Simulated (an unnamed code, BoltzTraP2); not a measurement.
# BaO2: deformation potentials from strained cells

Aim: how do the band edges of BaO2 move and split under small strains? The cell was relaxed beforehand at this level; its volume lies 19.1 % under that of the starting entry.

Main program and level: unnamed code; DFT LDA, scalar-relativistic, plane waves, PAW.

## 1. Starting point

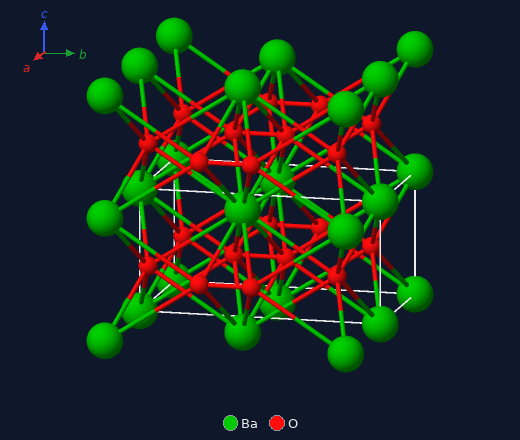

The cell as given, slightly off an axis (barium green, oxygen red). 2×1×2 cells are drawn. This picture shows the conventional cell, with its axes. Some periodic images of atoms are drawn too.

## 2. Tight relaxation

The runs that follow take small differences, which need a base closer to rest than an ordinary relaxation gives.

Input file input.yaml:

```yaml
crystal:
  lattice:
    - [1.9407091469, -3.407256664, 0.0]
    - [1.9407091469, 3.407256664, 0.0]
    - [0.0, 0.0, 3.4423607899]
  atoms:
    - { symbol: Ba, position: [0.0, 0.0, 0.0] }
    - { symbol: O, position: [0.3923360155, 0.6076639845, 0.5] }
    - { symbol: O, position: [0.6076639845, 0.3923360155, 0.5] }
kpoints:
  mp_grid: { grid: [8, 8, 8] }
hamiltonian:
  xc: lda
scf:
  occupations: { method: fixed }
output:
  forces: true
  stress: true
  eigenvalues: true
relax:
  adjacent_minimum: "off"
  f_tol: 0.001
  max_steps: 60
  cell: { stress_tol: 0.01 }
```

The run is started by

```bash
dft run input.yaml --threads 2 --pin off --max-ram 5120MiB --backend cpu --events-out ev --progress --plain --runs-dir out
```

Numbers of over 12 decimals in the logs are rounded to 6 here.

What it wrote:

```text
Engine: dft, aarch64-unknown-linux-gnu
Pseudopotentials: kind: paw
Pseudopotential: Ba, paw, valence charge 10, recommended cutoff 420 eV (normal), Ba.paw
Pseudopotential: O, paw, valence charge 6, recommended cutoff 420 eV (normal), O.paw
Functional definition: SPW92
  exchange = slater_x
  correlation = pw_c
Crystal: 3 atoms, lattice volume = 45.525 Å³
Basis set: ecut = 420 eV, 911 PW (Γ)
[...]
F+E_penalty+E_count = -6890.62301875 eV   max|allowed force component| = 6.542e-4 eV/Å   (the final SCF, on the basis selected at the relaxed cell)
  cell:  # Å, volume = 45.4945 Å³
    - [1.941397, -3.404729, 0.0]
    - [1.941397, 3.404729, 0.0]
    - [0.0, 0.0, 3.441378]
  atoms:
    - { symbol: Ba, position: [0, 0, 0.0] }
    - { symbol: O, position: [0.392261, 0.607739, 0.5] }
    - { symbol: O, position: [0.607739, 0.392261, 0.5] }
[key lines of the parts left out:]
SCF converged after 5 iterations
Free energy (F): -6890.623019 eV
Fermi energy:    9.740892 eV
P = ⅓ Tr σ = -0.0015 GPa (-0.015 kbar)
```

The job ended after 17 s (2 threads of Arm Neoverse V1, shared host; peak memory 0.36 GiB).

Little changed from the start: no atom moved by 0.005 Å and no cell edge by 0.1 %.

This step gave:

```yaml
free_energy: -6890.6230 eV
pressure: -0.001496 GPa
energy_per_atom: -2296.8743 eV
volume_per_atom: 15.16 Å³
vbm_k: -0.5, -0.5, -0.5
cbm_k: 0, 0, 0
gap_on_the_ground_state_mesh: 1.681 eV
direct_gap_on_the_ground_state_mesh: 1.818 eV
```

## 3. Effective masses

The curvature is taken from levels at small steps around each extremum, in 13 directions and at two step lengths.

Input file input.yaml:

```yaml
crystal:
  lattice:
    - [1.9413969823, -3.4047285825, 0.0]
    - [1.9413969823, 3.4047285825, 0.0]
    - [0.0, 0.0, 3.4413777361]
  atoms:
    - { symbol: Ba, position: [0.0, 0.0, 0.0] }
    - { symbol: O, position: [0.3922613319, 0.6077386681, 0.5] }
    - { symbol: O, position: [0.6077386681, 0.3922613319, 0.5] }
kpoints:
  mp_grid: { grid: [8, 8, 8] }
hamiltonian:
  xc: lda
scf:
  occupations: { method: gaussian, width: 0.01 }
  n_extra_bands: 9
output:
  eigenvalues: true
  eigenstates:
    kpoints:
      - [0.0, 0.0, 0.0]
      - [0.002471863, 0.002471863, 0.0]
      - [-0.004335035, 0.004335035, 0.0]
      - [0.0, 0.0, 0.004381698]
      - [-0.001317461, 0.004813204, 0.0]
      - [0.004813204, -0.001317461, 0.0]
      - [0.001747871, 0.001747871, 0.003098329]
      - [0.001747871, 0.001747871, -0.003098329]
      [... 204 more points cut here ...]
checkpoint:
  read: start.run
  write: ck
  compress: false
  write_wavefunctions: false
  write_every: 100000
```

What it wrote:

```text
[...]
Crystal: 3 atoms, lattice volume = 45.495 Å³
Basis set: ecut = 420 eV, 911 PW (Γ)
Bands: 20, of which v1, the nominal top of the filled ones, is band 11 counted from 1 (10 counted from 0)
Symmetry: 8 space group operations
[...]
k-points: 105 of 512
[...]
--- Band table (eV; the first three rows and the last of 105) ---
  k-point 0: bands = [... 7 lower, 6.0104, 6.5109, 7.8247, 9.6047, 11.4222, 14.6163, 14.6355, 15.9250, ... 5 higher]
  k-point 1: bands = [... 7 lower, 5.7154, 6.2501, 7.8885, 9.4877, 11.9399, 14.4351, 14.6427, 16.1369, ... 5 higher]
  k-point 2: bands = [... 7 lower, 5.0696, 5.6349, 8.0535, 9.2274, 13.0312, 13.9359, 14.7799, 15.5320, ... 5 higher]
  k-point 104: bands = [... 7 lower, 4.3653, 4.8792, 8.9814, 9.7409, 12.3299, 16.2719, 16.3669, 18.4074, ... 5 higher]
[key lines of the parts left out:]
SCF converged after 7 iterations
Free energy (F): -6890.623019 eV
Fermi energy:    10.581552 eV
```

Run time: 6.5 s. Hardware: 2 threads; peak memory 0.35 GiB; 13 s of CPU time.

Numbers from this step:

```yaml
gap: 1.681 eV
least_direct_gap_at_the_extrema: 1.817 eV
```

Principal masses from central differences at 0.008 and 0.03 1/Å; none where several bands meet, where no mass tensor could be fitted or where the gap at the point is too small for a parabola. Band extrema:

```csv
band,point,k1,k2,k3,valleys in the zone,degeneracy,E - E_VBM (eV),direct gap there (eV),m1 (m_e),m2 (m_e),m3 (m_e),DOS mass of one valley (m_e),conductivity mass (m_e),non-parabolicity (1/eV)
conduction,Γ,0,0,0,1,1,1.681,1.817,0.36,0.588,1.03,0.602,0.55,-
conduction,T,-0.5,-0.5,-0.5,1,1,2.589,2.589,0.327,0.464,0.81,0.497,0.465,-
valence,T,-0.5,-0.5,-0.5,1,1,0,2.589,-,-,-,-,-,-
valence,Γ,0,0,0,1,1,-0.1362,1.817,1.56,1.56,6.57,2.52,2.1,-
```

The refined gap is 1.681 eV, within a few meV of the value on the ground-state mesh. Spin–orbit coupling is left out, and with these heavy atoms it can move the edges and change the masses.

## 4. Strained cell: uniform, +0.5 %

Uniform scaling of the cell gives the volume potentials and the stiffness against it.

The cell differs from the one that the last finished run ended in (a 3.919 → 3.939 Å, b 3.919 → 3.939 Å, c 3.441 → 3.459 Å).

Input file input.yaml:

```yaml
crystal:
  lattice:
    - [1.9511039672, -3.4217522254, 0.0]
    - [1.9511039672, 3.4217522254, 0.0]
    - [0.0, 0.0, 3.4585846247]
  atoms:
    - { symbol: Ba, position: [0.0, 0.0, 0.0] }
    - { symbol: O, position: [0.3922613319, 0.6077386681, 0.5] }
    - { symbol: O, position: [0.6077386681, 0.3922613319, 0.5] }
kpoints:
  mp_grid: { grid: [6, 6, 6] }
hamiltonian:
  xc: lda
scf:
  occupations: { method: gaussian, width: 0.01 }
  n_extra_bands: 6
output:
  forces: true
  stress: true
  eigenvalues: true
  eigenstates: { kpoints: [[0.0, 0.0, 0.0], [0.5, 0.5, 0.5]] }
  write_potential: true
  volumetric_format: npy
relax:
  adjacent_minimum: "off"
  f_tol: 0.002
  max_steps: 30
```

What it wrote:

```text
[...]
k-point 51: bands = [... 7 lower, 4.2151, 4.6923, 8.7925, 9.5594, 12.1204, 16.0301, 16.0925, 18.1554, ... 2 higher]
--- Relaxed structure (4 steps of the walk, 4 accepted, 0 SCFs on fresh bases) ---
  F+E_penalty+E_count = -6890.62050200 eV   max|allowed force component| = 1.175e-3 eV/Å
  atoms:
    - { symbol: Ba, position: [0, 0, 0.0] }
    - { symbol: O, position: [0.392748, 0.607252, 0.500000] }
    - { symbol: O, position: [0.607252, 0.392748, 0.500000] }
[key lines of the parts left out:]
SCF converged after 6 iterations
Free energy (F): -6890.620502 eV
Fermi energy:    10.400387 eV
P = ⅓ Tr σ = -1.2332 GPa (-12.332 kbar)
```

Elapsed: 6.3 s, on 2 threads; peak memory 0.33 GiB; 12 s of CPU time.

Hardly anything moved in the relaxation; the energy changed by under 0.2 meV an atom.

A gap read on the k-mesh alone can miss the band edges.

From the run's Fermi level; bands 1 to 11 are filled. Levels at the listed points:

```csv
k1,k2,k3,band 9 (eV),band 10 (eV),band 11 (eV),band 12 (eV),band 13 (eV),band 14 (eV)
0,0,0,-4.109,-2.712,-0.9727,0.8409,3.936,4.028
0.5,0.5,0.5,-5.708,-1.608,-0.8409,1.72,5.63,5.692
```

The pressure is -1.23 GPa.

## 5. Strained cell: uniform, -0.5 %

The same strain reversed: the difference of the two runs gives the linear term.

The cell differs from the one that the last finished run ended in (a 3.939 → 3.900 Å, b 3.939 → 3.900 Å, c 3.459 → 3.424 Å).

input.yaml, as its differences from that of step 4:

```diff
@@ -2,5 +2,5 @@
   lattice:
-    - [1.9511039672, -3.4217522254, 0.0]
-    - [1.9511039672, 3.4217522254, 0.0]
-    - [0.0, 0.0, 3.4585846247]
+    - [1.9316899974, -3.3877049396, 0.0]
+    - [1.9316899974, 3.3877049396, 0.0]
+    - [0.0, 0.0, 3.4241708474]
   atoms:
```

What it wrote:

```text
[...]
Crystal: 3 atoms, lattice volume = 44.816 Å³
Basis set: ecut = 420 eV, 903 PW (Γ)
Bands: 17, of which v1, the nominal top of the filled ones, is band 11 counted from 1 (10 counted from 0)
Symmetry: 8 space group operations
[...]
k-points: 52 of 216
[...]
k-point 51: bands = [... 7 lower, 4.5180, 5.0704, 9.1770, 9.9288, 12.5459, 16.5223, 16.6461, 18.6635, ... 2 higher]
--- Relaxed structure (4 steps of the walk, 4 accepted, 0 SCFs on fresh bases) ---
  F+E_penalty+E_count = -6890.62013965 eV   max|allowed force component| = 1.136e-3 eV/Å
  atoms:
    - { symbol: Ba, position: [0, 0, 0] }
    - { symbol: O, position: [0.391786, 0.608214, 0.500000] }
    - { symbol: O, position: [0.608214, 0.391786, 0.500000] }
[key lines of the parts left out:]
SCF converged after 6 iterations
Free energy (F): -6890.620140 eV
Fermi energy:    10.767498 eV
P = ⅓ Tr σ = 1.3376 GPa (13.376 kbar)
```

Wall time 5.2 s (2 threads); peak memory 0.33 GiB; 9.8 s of CPU time.

No atom moved by 0.005 Å in the relaxation.

From the run's Fermi level; bands 1 to 11 are filled. Levels at the listed points:

```csv
k1,k2,k3,band 9 (eV),band 10 (eV),band 11 (eV),band 12 (eV),band 13 (eV),band 14 (eV)
0,0,0,-4.033,-2.804,-0.9809,0.8387,4.045,4.17
0.5,0.5,0.5,-5.697,-1.591,-0.8387,1.778,5.755,5.879
```

The pressure is 1.34 GPa.

## 6. Strained cell: along x, +0.5 %

A stretch along x gives the potentials and stresses for that axis.

input.yaml, as its differences from that of step 5:

```diff
@@ -2,5 +2,5 @@
   lattice:
-    - [1.9316899974, -3.3877049396, 0.0]
-    - [1.9316899974, 3.3877049396, 0.0]
-    - [0.0, 0.0, 3.4241708474]
+    - [1.9511039672, -3.4047285825, 0.0]
+    - [1.9511039672, 3.4047285825, 0.0]
+    - [0.0, 0.0, 3.4413777361]
   atoms:
```

What it wrote:

```text
[...]
Crystal: 3 atoms, lattice volume = 45.722 Å³
Basis set: ecut = 420 eV, 927 PW (Γ)
Bands: 17, of which v1, the nominal top of the filled ones, is band 11 counted from 1 (10 counted from 0)
Symmetry: 8 space group operations
[...]
k-points: 52 of 216
[...]
k-point 51: bands = [... 7 lower, 4.3145, 4.8151, 8.9222, 9.6894, 12.2518, 16.2029, 16.3074, 18.3275, ... 2 higher]
--- Relaxed structure (2 steps of the walk, 2 accepted, 0 SCFs on fresh bases) ---
  F+E_penalty+E_count = -6890.62237719 eV   max|allowed force component| = 1.226e-3 eV/Å
  atoms:
    - { symbol: Ba, position: [0.0, 0.0, 0.0] }
    - { symbol: O, position: [0.392261, 0.607739, 0.5] }
    - { symbol: O, position: [0.607739, 0.392261, 0.5] }
[key lines of the parts left out:]
SCF converged after 6 iterations
Free energy (F): -6890.622377 eV
Fermi energy:    10.524730 eV
P = ⅓ Tr σ = -0.5890 GPa (-5.890 kbar)
```

It took 3 s on 2 threads; peak memory 0.33 GiB; 5.6 s of CPU time.

Hardly anything moved in the relaxation; the energy changed by under 0.2 meV an atom.

From the run's Fermi level; bands 1 to 11 are filled. Levels at the listed points:

```csv
k1,k2,k3,band 9 (eV),band 10 (eV),band 11 (eV),band 12 (eV),band 13 (eV),band 14 (eV)
0,0,0,-4.083,-2.758,-0.9625,0.8353,4.027,4.038
0.5,0.5,0.5,-5.71,-1.603,-0.8353,1.727,5.678,5.783
```

## 7. Strained cell: along x, -0.5 %

The same strain reversed: the difference of the two runs gives the linear term.

input.yaml, as its differences from that of step 6:

```diff
@@ -2,4 +2,4 @@
   lattice:
-    - [1.9511039672, -3.4047285825, 0.0]
-    - [1.9511039672, 3.4047285825, 0.0]
+    - [1.9316899974, -3.4047285825, 0.0]
+    - [1.9316899974, 3.4047285825, 0.0]
     - [0.0, 0.0, 3.4413777361]
```

What it wrote:

```text
[...]
Crystal: 3 atoms, lattice volume = 45.267 Å³
Basis set: ecut = 420 eV, 911 PW (Γ)
Bands: 17, of which v1, the nominal top of the filled ones, is band 11 counted from 1 (10 counted from 0)
Symmetry: 8 space group operations
[...]
k-points: 52 of 216
[...]
k-point 51: bands = [... 7 lower, 4.4167, 4.9444, 9.0423, 9.7952, 12.4091, 16.3426, 16.4257, 18.4872, ... 2 higher]
--- Relaxed structure (2 steps of the walk, 2 accepted, 0 SCFs on fresh bases) ---
  F+E_penalty+E_count = -6890.62229455 eV   max|allowed force component| = 1.441e-3 eV/Å
  atoms:
    - { symbol: Ba, position: [0.0, 0.0, 0.0] }
    - { symbol: O, position: [0.392265, 0.607735, 0.5] }
    - { symbol: O, position: [0.607735, 0.392265, 0.5] }
[key lines of the parts left out:]
SCF converged after 6 iterations
Free energy (F): -6890.622295 eV
Fermi energy:    10.639932 eV
P = ⅓ Tr σ = 0.6066 GPa (6.066 kbar)
```

The job ended after 3 s (2 threads; peak memory 0.33 GiB; 5.7 s of CPU time).

Hardly anything moved in the relaxation; the energy changed by under 0.2 meV an atom.

From the run's Fermi level; bands 1 to 11 are filled. Levels at the listed points:

```csv
k1,k2,k3,band 9 (eV),band 10 (eV),band 11 (eV),band 12 (eV),band 13 (eV),band 14 (eV)
0,0,0,-4.059,-2.757,-0.9921,0.8448,4.043,4.067
0.5,0.5,0.5,-5.696,-1.598,-0.8448,1.769,5.703,5.786
```

## 8. Strained cell: along y, +0.5 %

A stretch along y gives the potentials and stresses for that axis.

The cell differs from the one that the last finished run ended in (a 3.915 → 3.934 Å, b 3.915 → 3.934 Å).

input.yaml, as its differences from that of step 7:

```diff
@@ -2,4 +2,4 @@
   lattice:
-    - [1.9316899974, -3.4047285825, 0.0]
-    - [1.9316899974, 3.4047285825, 0.0]
+    - [1.9413969823, -3.4217522254, 0.0]
+    - [1.9413969823, 3.4217522254, 0.0]
     - [0.0, 0.0, 3.4413777361]
```

What it wrote:

```text
[...]
Crystal: 3 atoms, lattice volume = 45.722 Å³
Basis set: ecut = 420 eV, 919 PW (Γ)
Bands: 17, of which v1, the nominal top of the filled ones, is band 11 counted from 1 (10 counted from 0)
Symmetry: 8 space group operations
[...]
k-points: 52 of 216
[...]
k-point 51: bands = [... 7 lower, 4.3055, 4.8037, 8.9063, 9.6501, 12.2499, 16.1575, 16.3034, 18.3318, ... 2 higher]
--- Relaxed structure (4 steps of the walk, 4 accepted, 0 SCFs on fresh bases) ---
  F+E_penalty+E_count = -6890.62287218 eV   max|allowed force component| = 1.257e-3 eV/Å
  atoms:
    - { symbol: Ba, position: [0, 0, 0] }
    - { symbol: O, position: [0.392762, 0.607238, 0.500000] }
    - { symbol: O, position: [0.607238, 0.392762, 0.500000] }
[key lines of the parts left out:]
SCF converged after 6 iterations
Free energy (F): -6890.622872 eV
Fermi energy:    10.507242 eV
P = ⅓ Tr σ = -0.1915 GPa (-1.915 kbar)
```

It took 5.1 s on 2 threads; peak memory 0.33 GiB; 9.8 s of CPU time.

From the run's Fermi level; bands 1 to 11 are filled. Levels at the listed points:

```csv
k1,k2,k3,band 9 (eV),band 10 (eV),band 11 (eV),band 12 (eV),band 13 (eV),band 14 (eV)
0,0,0,-4.072,-2.731,-0.9778,0.8571,3.998,4.04
0.5,0.5,0.5,-5.704,-1.601,-0.8571,1.743,5.65,5.796
```

## 9. Strained cell: along y, -0.5 %

The same strain reversed: the difference of the two runs gives the linear term.

The cell differs from the one that the last finished run ended in (a 3.934 → 3.905 Å, b 3.934 → 3.905 Å, γ 120.9 → 120.4°).

input.yaml, as its differences from that of step 8:

```diff
@@ -2,4 +2,4 @@
   lattice:
-    - [1.9413969823, -3.4217522254, 0.0]
-    - [1.9413969823, 3.4217522254, 0.0]
+    - [1.9413969823, -3.3877049396, 0.0]
+    - [1.9413969823, 3.3877049396, 0.0]
     - [0.0, 0.0, 3.4413777361]
```

What it wrote:

```text
[...]
Crystal: 3 atoms, lattice volume = 45.267 Å³
Basis set: ecut = 420 eV, 903 PW (Γ)
Bands: 17, of which v1, the nominal top of the filled ones, is band 11 counted from 1 (10 counted from 0)
Symmetry: 8 space group operations
[...]
k-points: 52 of 216
[...]
k-point 51: bands = [... 7 lower, 4.4249, 4.9549, 9.0587, 9.8340, 12.4135, 16.3907, 16.4307, 18.4838, ... 2 higher]
--- Relaxed structure (4 steps of the walk, 4 accepted, 0 SCFs on fresh bases) ---
  F+E_penalty+E_count = -6890.62273500 eV   max|allowed force component| = 1.199e-3 eV/Å
  atoms:
    - { symbol: Ba, position: [0, 0, 0.0] }
    - { symbol: O, position: [0.391772, 0.608228, 0.5] }
    - { symbol: O, position: [0.608228, 0.391772, 0.5] }
[key lines of the parts left out:]
SCF converged after 6 iterations
Free energy (F): -6890.622735 eV
Fermi energy:    10.657218 eV
P = ⅓ Tr σ = 0.2063 GPa (2.063 kbar)
```

Run time: 5.1 s. Hardware: 2 threads; peak memory 0.33 GiB.

From the run's Fermi level; bands 1 to 11 are filled. Levels at the listed points:

```csv
k1,k2,k3,band 9 (eV),band 10 (eV),band 11 (eV),band 12 (eV),band 13 (eV),band 14 (eV)
0,0,0,-4.07,-2.783,-0.9754,0.8232,4.032,4.11
0.5,0.5,0.5,-5.702,-1.599,-0.8232,1.756,5.733,5.774
```

[end of part 1 of 2]

[Launcher and loader lines and one remark on files are left out of these logs.]

[Logs are printed without paths, hosts, clocks, repeated set-up lines and the standing remarks that a program may print on its own settings, such as how far it seeks lower states.]

[Hosts, paths, dates, database ids (printed as entryN), source tags and the programs' standing remarks are cut or masked in the printed files.]
